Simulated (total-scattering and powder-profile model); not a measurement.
# Reading crystallite size from peak widths: KCl

Sylvite (KCl), cubic, space group Fm3̄m (No. 225), a = 6.293 Å. The lines were simulated for Cu Kα₁ and Kα₂ radiation with everything equal but the crystallites: large ones, ones of 20 nm and 12 nm, and ones with a microstrain of 0.2 %. The left panel shows the shape that the simulation gives one line, without its neighbours; the right one shows the widths of all lines. All widths are those of the Kα₁ line alone; the Kα₂ line beside it widens the peak that is measured.

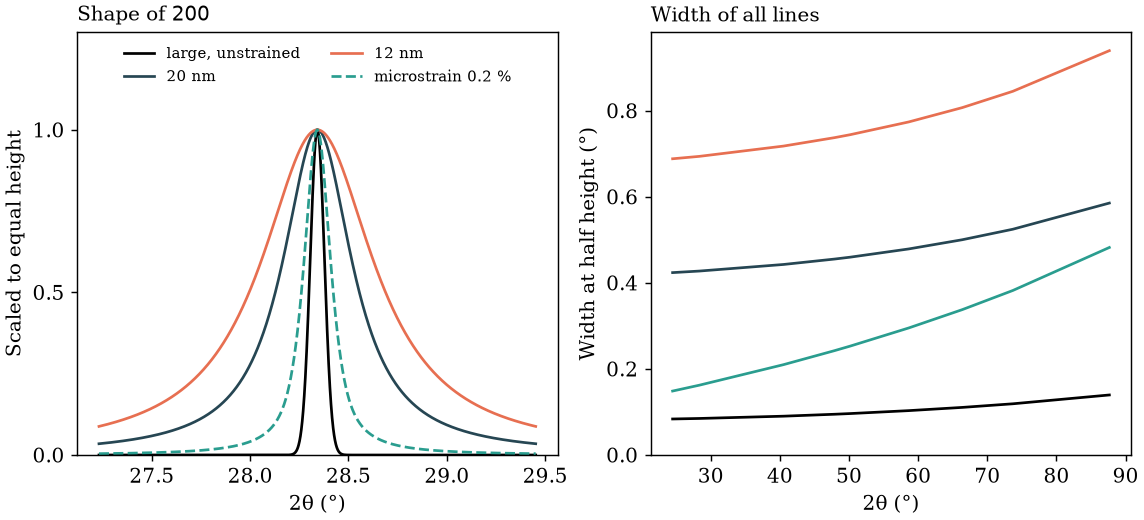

(200) at 28.3° is 0.085° wide for large, unstrained crystallites, which is the instrument's share, and 0.694° for crystallites of 12 nm. Scherrer's formula D = 0.9λ/(β cos θ), with the difference of 0.609° as β, gives 13.5 nm against the 12 nm put in; the two widths don't simply add, since the instrument's part is Gaussian and that of the size Lorentzian. Microstrain, a spread of the lattice constants, broadens lines by 4ε tan θ and so acts most at high angles (0.149° to 0.482° wide over this range at 0.2 %), while the size broadens them by 1/cos θ, nearly evenly at low angles. That difference tells the two apart.
